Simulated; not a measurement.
# FeNi3 (Awaruite): parallel and opposed starts

Wanted: the moments of FeNi3 (Awaruite) and the energy of each order that was tried.

Method: PBE; plane-wave spin-polarised DFT, collinear, default PAW files, self-consistent single point.

**1. Set-up**

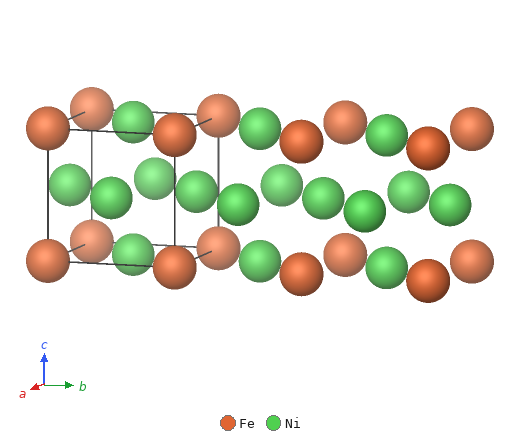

The starting structure, seen slightly off an axis (iron orange, nickel green). 1×3×1 cells are drawn. Some periodic images of atoms are drawn too.

**2. Run 1 (ferro ++++)**

The density is converged from the given moments; the state reached depends on that start.

All moments start parallel, the simplest order.

Input file input.yaml:

```yaml
crystal:
  lattice:
    - [3.545, 0.0, 0.0]
    - [0.0, 3.545, 0.0]
    - [0.0, 0.0, 3.545]
  atoms:
    - { symbol: Fe, position: [0.0, 0.0, 0.0], spin: 2.8 }
    - { symbol: Ni, position: [0.0, 0.5, 0.5], spin: 1.0 }
    - { symbol: Ni, position: [0.5, 0.0, 0.5], spin: 1.0 }
    - { symbol: Ni, position: [0.5, 0.5, 0.0], spin: 1.0 }
magnetization:
  spin_polarized: true
kpoints:
  mp_grid: { grid: [12, 12, 12] }
hamiltonian:
  xc: pbe
scf:
  occupations: { method: fermi_dirac, width: 0.05 }
  lower_state_search: "off"
checkpoint:
  write: ground.run
  compress: false
  write_wavefunctions: false
  write_every: 100000
```

Run with:

```console
$ dft run input.yaml --threads 2 --pin off --max-ram 5120MiB --backend cpu --events-out ev --progress --plain --runs-dir out
```

Numbers of over 12 decimals in the logs are rounded to 6 here.

The log of the run:

```text
Engine: dft, aarch64-unknown-linux-gnu
Pseudopotentials: kind: paw
Pseudopotential: Fe, paw, valence charge 16, recommended cutoff 420 eV (normal), Fe.paw
Pseudopotential: Ni, paw, valence charge 18, recommended cutoff 420 eV (normal), Ni.paw
Functional definition: PBE
  parameter kappa = 0.804
  parameter beta = 0.066725
  exchange = pbe_x(kappa = kappa, mu = beta*pi^2/3)
  correlation = pbe_c(beta = beta)
Crystal: 4 atoms, lattice volume = 44.550 Å³
Basis set: ecut = 420 eV, 895 PW (Γ)
Bands: 46, of which v1, the nominal top of the filled ones, is band 35 counted from 1 (34 counted from 0)
Symmetry: 48 space group operations
Space group: Pm-3m (ITA 221), of the structure as read, at distance tolerance 3.5e-5 Å
Magnetic group: BNS 221.92 (UNI 1594), of the structure as read, at distance tolerance 3.5e-5 Å
k-points: 84 of 1728
Non-local potential: Fe, projectors of the file, l = 0: 3, l = 1: 2, l = 2: 3, l = 3: 1
Non-local potential: Ni, projectors of the file, l = 0: 3, l = 1: 2, l = 2: 3, l = 3: 1
PAW form: soft (Blöchl's): semilocal exchange-correlation on the pseudo side does not see the compensation charge
PAW one-centre angular grid: Fe, 590 points (default); XC on 64 Gauss nodes
PAW one-centre angular grid: Ni, 590 points (default); XC on 64 Gauss nodes
Initial density: superposition of atomic densities (chi_scale 0.1, normalization cell)
Starting moments: Σ|m| = 5.8 μB on 4 of 4 sites
Initial wavefunctions: pseudopotential atomic-orbital guess
Functional: x = pbe(κ = 0.804, μ = 0.219515), c = pbe(β = 0.066725)
SCF iter   1: F=—  HF=-22000.167370 eV  |F-HF|=—  |Δ(HF+E_count)|=         —  Δρ=1.23e-1 (↑2.54e-2 ↓1.23e-1)  dr2=8.38e0  dr2_m=1.24e0  M=4.714 μB ∫|m|=4.884 μB  β_m=0.30  ethr=3.10e-3  ⟨swp⟩=5.5  Hψ=24964  notcnv=0  defer=54
preconditioner: auto → Kerker (q_TF=auto, 2.942 Å⁻¹)  [metal: Δε(μ)=0.010 eV  Ē_g=9.529 eV  σ=0.050 eV  W_gap=0.05  n_scr=18 (ndim 8)  ℏωp=34.3 eV  f_vac=0.000  D(μ)=2.85/eV (n_scr^D=26)]
spin=Collinear: Kerker preconditioning applied to the charge; magnetization (m = ρ↑ − ρ↓) channel mixes plain (no charge-response kernel on spin).
SCF iter   2: F=—  HF=-22000.546692 eV  |F-HF|=—  |Δ(HF+E_count)|=   3.79e-1  Δρ=1.43e-1 (↑4.81e-2 ↓1.43e-1)  dr2=1.47e1  dr2_m=9.70e-1  M=4.771 μB ∫|m|=4.985 μB  β_m=0.30  ethr=3.10e-3  ⟨swp⟩=3.0  Hψ=14025  notcnv=0  defer=558
SCF iter   3: F=—  HF=-21999.976781 eV  |F-HF|=—  |Δ(HF+E_count)|=   5.70e-1  Δρ=6.55e-2 (↑1.22e-2 ↓6.55e-2)  dr2=1.42e0  dr2_m=5.87e-1  M=4.800 μB ∫|m|=5.082 μB  β_m=0.30  ethr=3.10e-3  ⟨swp⟩=3.2  Hψ=11972  notcnv=0  defer=557
SCF iter   4: F=—  HF=-21999.967503 eV  |F-HF|=—  |Δ(HF+E_count)|=   9.28e-3  Δρ=2.55e-2 (↑2.55e-2 ↓1.65e-2)  dr2=6.00e-1  dr2_m=3.40e-2  M=4.815 μB ∫|m|=5.134 μB  β_m=0.30  ethr=2.03e-3  ⟨swp⟩=2.0  Hψ=10211  notcnv=0  defer=504
SCF iter   5: F=—  HF=-21999.971612 eV  |F-HF|=—  |Δ(HF+E_count)|=   4.11e-3  Δρ=1.70e-2 (↑1.59e-2 ↓1.70e-2)  dr2=6.73e-3  dr2_m=1.09e-1  M=4.813 μB ∫|m|=5.171 μB  β_m=0.30  ethr=8.58e-4  ⟨swp⟩=2.0  Hψ=8418  notcnv=0  defer=504
SCF iter   6: F=—  HF=-21999.995660 eV  |F-HF|=—  |Δ(HF+E_count)|=   2.40e-2  Δρ=1.50e-2 (↑1.50e-2 ↓5.82e-3)  dr2=7.78e-2  dr2_m=3.26e-2  M=4.816 μB ∫|m|=5.202 μB  β_m=0.30  ethr=9.61e-6  ⟨swp⟩=2.0  Hψ=13964  notcnv=0  defer=504
SCF iter   7: F=—  HF=-22000.002753 eV  |F-HF|=—  |Δ(HF+E_count)|=   7.09e-3  Δρ=1.07e-2 (↑1.07e-2 ↓9.07e-3)  dr2=1.31e-3  dr2_m=3.99e-2  M=4.814 μB ∫|m|=5.223 μB  β_m=0.30  ethr=9.61e-6  ⟨swp⟩=2.2  Hψ=11819  notcnv=0  defer=504
SCF iter   8: F=—  HF=-22000.009340 eV  |F-HF|=—  |Δ(HF+E_count)|=   6.59e-3  Δρ=9.46e-3 (↑7.79e-3 ↓9.46e-3)  dr2=1.52e-3  dr2_m=3.03e-2  M=4.813 μB ∫|m|=5.240 μB  β_m=0.30  ethr=1.87e-6  ⟨swp⟩=2.0  Hψ=10510  notcnv=0  defer=504
SCF iter   9: F=—  HF=-22000.014025 eV  |F-HF|=—  |Δ(HF+E_count)|=   4.68e-3  Δρ=8.63e-3 (↑5.81e-3 ↓8.63e-3)  dr2=4.25e-3  dr2_m=2.12e-2  M=4.813 μB ∫|m|=5.253 μB  β_m=0.30  ethr=1.87e-6  ⟨swp⟩=2.0  Hψ=10417  notcnv=0  defer=503
Mixer restart at iter 9: flushing history
spin-set hold released at iteration 9 (site moments contracting): the magnetisation degrees of freedom join the quasi-Newton model from the next iteration; the mixer history was flushed
SCF iter  10: F=—  HF=-22000.016917 eV  |F-HF|=—  |Δ(HF+E_count)|=   2.89e-3  Δρ=5.20e-3 (↑5.20e-3 ↓4.64e-3)  dr2=3.81e-4  dr2_m=9.74e-3  M=4.814 μB ∫|m|=5.265 μB  β_m=0.54  ethr=1.87e-6  ⟨swp⟩=2.0  Hψ=10633  notcnv=0  defer=503
SCF iter  11: F=—  HF=-22000.027083 eV  |F-HF|=—  |Δ(HF+E_count)|=   1.02e-2  Δρ=1.65e-2 (↑2.14e-3 ↓1.65e-2)  dr2=1.40e-1  dr2_m=2.29e-2  M=4.804 μB ∫|m|=5.277 μB  β_m=0.16  ethr=5.44e-7  ⟨swp⟩=2.2  Hψ=14877  notcnv=0  defer=503  recentre
SCF iter  12: F=—  HF=-22000.019564 eV  |F-HF|=—  |Δ(HF+E_count)|=   7.52e-3  Δρ=3.25e-3 (↑3.25e-3 ↓2.74e-3)  dr2=2.19e-4  dr2_m=3.58e-3  M=4.814 μB ∫|m|=5.280 μB  β_m=0.53  ethr=5.44e-7  ⟨swp⟩=2.2  Hψ=15159  notcnv=0  defer=504
SCF iter  13: F=—  HF=-22000.020892 eV  |F-HF|=—  |Δ(HF+E_count)|=   1.33e-3  Δρ=1.10e-3 (↑2.36e-4 ↓1.10e-3)  dr2=4.96e-4  dr2_m=9.99e-5  M=4.815 μB ∫|m|=5.305 μB  β_m=0.76  ethr=3.12e-7  ⟨swp⟩=2.0  Hψ=12377  notcnv=0  defer=503
SCF iter  14: F=—  HF=-22000.020902 eV  |F-HF|=—  |Δ(HF+E_count)|=   1.01e-5  Δρ=8.00e-4 (↑2.11e-4 ↓8.00e-4)  dr2=3.74e-4  dr2_m=4.24e-5  M=4.815 μB ∫|m|=5.306 μB  β_m=0.88  ethr=3.12e-7  ⟨swp⟩=1.0  Hψ=7333  notcnv=0  defer=502
SCF iter  15: F=—  HF=-22000.020888 eV  |F-HF|=—  |Δ(HF+E_count)|=   1.44e-5  Δρ=1.34e-4 (↑7.59e-5 ↓1.34e-4)  dr2=1.41e-5  dr2_m=5.51e-7  M=4.815 μB ∫|m|=5.306 μB  β_m=0.68  ethr=3.12e-7  ⟨swp⟩=1.1  Hψ=7286  notcnv=0  defer=502
SCF iter  16: F=—  HF=-22000.020879 eV  |F-HF|=—  |Δ(HF+E_count)|=   8.53e-6  Δρ=1.41e-4 (↑4.69e-5 ↓1.41e-4)  dr2=1.46e-5  dr2_m=1.00e-6  M=4.815 μB ∫|m|=5.306 μB  β_m=0.84  ethr=2.02e-8  ⟨swp⟩=2.0  Hψ=9938  notcnv=0  defer=502
SCF iter  17: F=—  HF=-22000.020879 eV  |F-HF|=—  |Δ(HF+E_count)|=   4.56e-7  Δρ=3.80e-5 (↑1.82e-5 ↓3.80e-5)  dr2=1.34e-6  dr2_m=4.37e-8  M=4.815 μB ∫|m|=5.307 μB  β_m=0.85  ethr=2.02e-8  ⟨swp⟩=1.0  Hψ=7226  notcnv=0  defer=502
SCF iter  18: F=-22000.020879 eV  HF=-22000.020879 eV  |F-HF|=7.91e-8  |Δ(HF+E_count)|=   6.01e-8  Δρ=1.26e-5 (↑1.99e-6 ↓1.26e-5)  dr2=9.22e-8  dr2_m=1.22e-8  M=4.815 μB ∫|m|=5.307 μB  ethr=1.43e-10  ⟨swp⟩=2.0  Hψ=18722  notcnv=0
SCF 1 converged in 18 iterations: F = -22000.020879 eV  dr2 = 9.22e-8
  greatest PAW one-centre occupation: 1.002 electrons in one spin orbital (limit 2), on the Fe atom at site 0 (counted from 0), in its partial waves of l = 1
SCF converged after 18 iterations
Magnetization: 4.8154 μB (37.4077 up, 32.5923 down)
Absolute magnetization: 5.3095 μB (∫|ρ↑−ρ↓|, with the PAW one-centre terms)
Spin contamination: 0.1029 ħ² per cell (⟨S²⟩ above its minimum at these occupations)
Per-site moments (μB) at R_I (Å): [(2.912679, 1.034011), (0.685096, 1.034011), (0.685096, 1.034011), (0.685096, 1.034011)]
Free energy (F): -22000.020879 eV
Harris-Foulkes:  -22000.020879 eV  (|F-HF|=7.91e-8)
Internal energy: -21999.996848 eV  (E = F + TS)
E sigma→0 (E₀):  -22000.008863 eV
Entropy (-TS):   -0.024031 eV (-6.008 meV/atom)
Fermi energy:    18.273773 eV
--- Per-component energies (eV) ---
  E_band       = -1082.288449
  E_kinetic    = 1194.104607
  E_local      = -12495.245514  (includes V_loc(G=0)·N_el)
  E_nonlocal   = 2126.141052
  E_hartree    = 5223.141684
  E_xc         = -371.881491
  E_vxc        = -479.291716  (∫ρ·V_xc dr)
  E_paw        = -6255.612958  (= ΣΔE_a)
  E_vpaw       = -1874.293907  (= ΣTr[D̂ρ^β])
  E_aug_tail   = 0.001719  (compensation charges beyond the density's cutoff)
  E_ewald      = -11420.645946
  E_smearing   = -0.024031  (= −TS)
  E_closure    = -0.000000  (closes the sum)
  Σ components = -22000.020879   (vs F -22000.020879, Δ=0.00e0)
```

Run time: 14 s. Hardware: 2 threads of Arm Neoverse V1, shared host; peak memory 0.49 GiB.

Site moment by atom:

| atom | site moment (μB) |
| --- | --- |
| Fe1 | 2.91 |
| Ni2 | 0.69 |
| Ni3 | 0.69 |
| Ni4 | 0.69 |

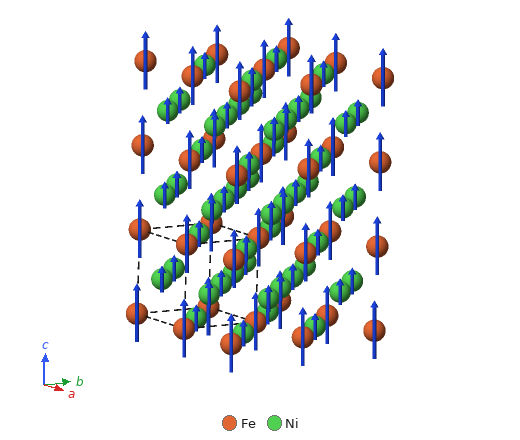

Site moment as arrows, the longest 2.91 μB. Up and down stand for the sign. Arrows give size and sign along the axis of quantisation, drawn up and down the page. Each arrow also spans its atom, so small moments look longer than they are. 2×2×3 cells are drawn. Some periodic images of atoms are drawn too.

The run ends ferromagnetic, with moments up to 2.91 μB.

**3. Run 2 (antiferro q=(0,0,1/2) +−+−−+−+)**

Wavevectors q are in fractions of the reciprocal vectors of the first cell as typed.

Opposed moments come next; the k mesh has the same density, so that energies compare.

This order needs a doubled cell of 8 atoms.

input.yaml, the sections that differ from step 2:

```yaml
crystal:
  lattice:
    - [3.545, 0.0, 0.0]
    - [0.0, 3.545, 0.0]
    - [0.0, 0.0, 7.09]
  atoms:
    - { symbol: Fe, position: [0.0, 0.0, 0.0], spin: 2.8 }
    - { symbol: Fe, position: [0.0, 0.0, 0.5], spin: -2.8 }
    - { symbol: Ni, position: [0.0, 0.5, 0.25], spin: 1.0 }
    - { symbol: Ni, position: [0.0, 0.5, 0.75], spin: -1.0 }
    - { symbol: Ni, position: [0.5, 0.0, 0.25], spin: -1.0 }
    - { symbol: Ni, position: [0.5, 0.0, 0.75], spin: 1.0 }
    - { symbol: Ni, position: [0.5, 0.5, 0.0], spin: -1.0 }
    - { symbol: Ni, position: [0.5, 0.5, 0.5], spin: 1.0 }
kpoints:
  mp_grid: { grid: [12, 12, 6] }
# magnetization, hamiltonian, scf, checkpoint: as in step 2
```

The log of the run:

```text
[...]
Crystal: 8 atoms, lattice volume = 89.100 Å³
Basis set: ecut = 420 eV, 1747 PW (Γ)
Bands: 91, of which v1, the nominal top of the filled ones, is band 70 counted from 1 (69 counted from 0)
Symmetry: 8 space group operations
[...]
k-points: 112 of 864 (time reversal used)
[...]
Starting moments: Σ|m| = 11.6 μB on 8 of 8 sites
Starting magnetic order: antiferromagnet; a translation exchanges its spin sublattices: spin-degenerate at every k-point
[...]
SCF iter   1: F=—  HF=-43999.663487 eV  |F-HF|=—  |Δ(HF+E_count)|=         —  Δρ=1.14e-1 (↑1.14e-1 ↓1.14e-1)  dr2=2.13e1  dr2_m=5.64e0  M=0.000 μB ∫|m|=8.467 μB  β_m=0.30  ethr=3.10e-3  ⟨swp⟩=4.2  Hψ=31075  notcnv=0  defer=457
[...]
SCF iter  21: F=-43999.569474 eV  HF=-43999.569474 eV  |F-HF|=8.43e-8  |Δ(HF+E_count)|=   3.63e-8  Δρ=6.03e-6 (↑6.03e-6 ↓6.03e-6)  dr2=9.11e-8  dr2_m=4.42e-9  M=0.000 μB ∫|m|=7.170 μB  ethr=7.14e-11  ⟨swp⟩=2.0  Hψ=26151  notcnv=0
SCF 1 converged in 21 iterations: F = -43999.569474 eV  dr2 = 9.11e-8
[...]
SCF converged after 21 iterations
Magnetization: 0.0000 μB (70.0000 up, 70.0000 down)
Absolute magnetization: 7.2312 μB (∫|ρ↑−ρ↓|, with the PAW one-centre terms)
[...]
Per-site moments (μB) at R_I (Å): [(2.947878, 1.034011), (-2.947878, 1.034011), (-4.61241259862532e-6, 1.034011), (4.612412598629344e-6, 1.034011), (4.612412598406691e-6, 1.034011), (-4.612412598402662e-6, 1.034011), (0.370384, 1.034011), (-0.370384, 1.034011)]
Free energy (F): -43999.569474 eV
[...]
Internal energy: -43999.479284 eV  (E = F + TS)
E sigma→0 (E₀):  -43999.524379 eV
Entropy (-TS):   -0.090190 eV (-11.274 meV/atom)
Fermi energy:    18.063715 eV
[...]
```

Elapsed: 87 s, on 2 threads; peak memory 1.1 GiB; 2.9 min of CPU time.

Site moment by atom:

| atom | site moment (μB) |
| --- | --- |
| Fe1 | 2.95 |
| Fe2 | -2.95 |
| Ni3 | 0.00 |
| Ni4 | 0.00 |
| Ni5 | 0.00 |
| Ni6 | 0.00 |
| Ni7 | 0.37 |
| Ni8 | -0.37 |

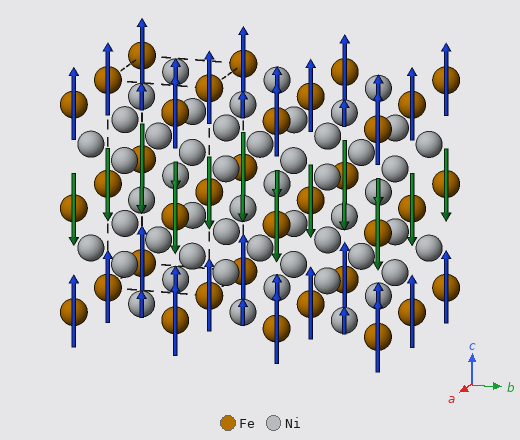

Site moment as arrows, the longest 2.95 μB. Up and down stand for the sign. Arrows give size and sign along the axis of quantisation, drawn up and down the page. Each arrow also spans its atom, so small moments look longer than they are. The two directions have two colours. 2×3×1 cells are drawn. Some periodic images of atoms are drawn too.

The run ends antiferromagnetic, with moments up to 2.95 μB; some typed moments turned over, 59.0 meV an atom above the first run in free energy.

**4. Order 3, typed as antiferro q=(0,0,1/2) +−+−−++−**

The density is converged from the given moments; the state reached depends on that start.

The cell is doubled to 8 atoms to hold this order.

Edit input.yaml of step 3 so:

```diff
@@ -12,4 +12,4 @@
     - { symbol: Ni, position: [0.5, 0.0, 0.75], spin: 1.0 }
-    - { symbol: Ni, position: [0.5, 0.5, 0.0], spin: -1.0 }
-    - { symbol: Ni, position: [0.5, 0.5, 0.5], spin: 1.0 }
+    - { symbol: Ni, position: [0.5, 0.5, 0.0], spin: 1.0 }
+    - { symbol: Ni, position: [0.5, 0.5, 0.5], spin: -1.0 }
 magnetization:
```

The log of the run:

```text
[...]
Crystal: 8 atoms, lattice volume = 89.100 Å³
Basis set: ecut = 420 eV, 1747 PW (Γ)
Bands: 91, of which v1, the nominal top of the filled ones, is band 70 counted from 1 (69 counted from 0)
Symmetry: 8 space group operations
[...]
k-points: 112 of 864 (time reversal used)
[...]
Starting moments: Σ|m| = 11.6 μB on 8 of 8 sites
[...]
Per-site moments (μB) at R_I (Å): [(2.947895, 1.034011), (-2.947895, 1.034011), (5.981864031418879e-6, 1.034011), (-5.9818640314148496e-6, 1.034011), (-5.9818640315880585e-6, 1.034011), (5.981864031592088e-6, 1.034011), (0.370370, 1.034011), (-0.370370, 1.034011)]
Free energy (F): -43999.569474 eV
[...]
Internal energy: -43999.479285 eV  (E = F + TS)
E sigma→0 (E₀):  -43999.524380 eV
Entropy (-TS):   -0.090189 eV (-11.274 meV/atom)
Fermi energy:    18.063700 eV
[...]
[key lines of the parts left out:]
SCF converged after 20 iterations
Magnetization: 0.0000 μB (70.0000 up, 70.0000 down)
```

Wall time 87 s (2 threads); peak memory 1.1 GiB.

Site moment by atom:

| atom | site moment (μB) |
| --- | --- |
| Fe1 | 2.95 |
| Fe2 | -2.95 |
| Ni3 | 0.00 |
| Ni4 | 0.00 |
| Ni5 | 0.00 |
| Ni6 | 0.00 |
| Ni7 | 0.37 |
| Ni8 | -0.37 |

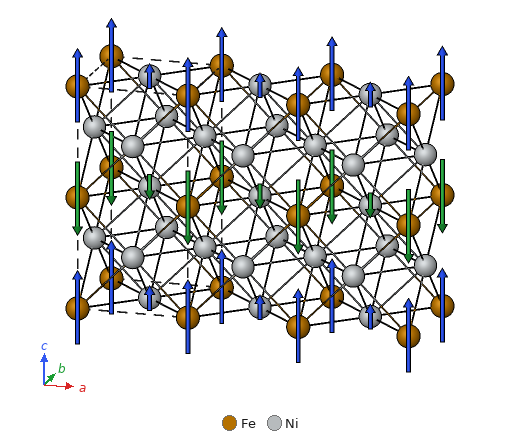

Site moment as arrows, the longest 2.95 μB. Up and down stand for the sign. Arrows give size and sign along the axis of quantisation, drawn up and down the page. Each arrow also spans its atom, so small moments look longer than they are. The two directions have two colours. 3×1×1 cells are drawn. Some periodic images of atoms are drawn too.

The run ends antiferromagnetic, with moments up to 2.95 μB; some typed moments fell under 0.15 μB, 59.0 meV an atom above the first run in free energy.

(Part 1 of 2 ends here.)

[Logs and program files are shortened in this print: banners, set-up blocks, solver, clock and traceback lines can be left out without a mark of their own.]

[Logs are printed without paths, hosts, clocks, repeated set-up lines and the standing remarks that a program may print on its own settings, such as how far it seeks lower states.]

[Hosts, paths, dates, database ids (printed as entryN), source tags and the programs' standing remarks are cut or masked in the printed files.]

[Where a cell is said to come from a database of computed structures, the database is the Materials Project.]
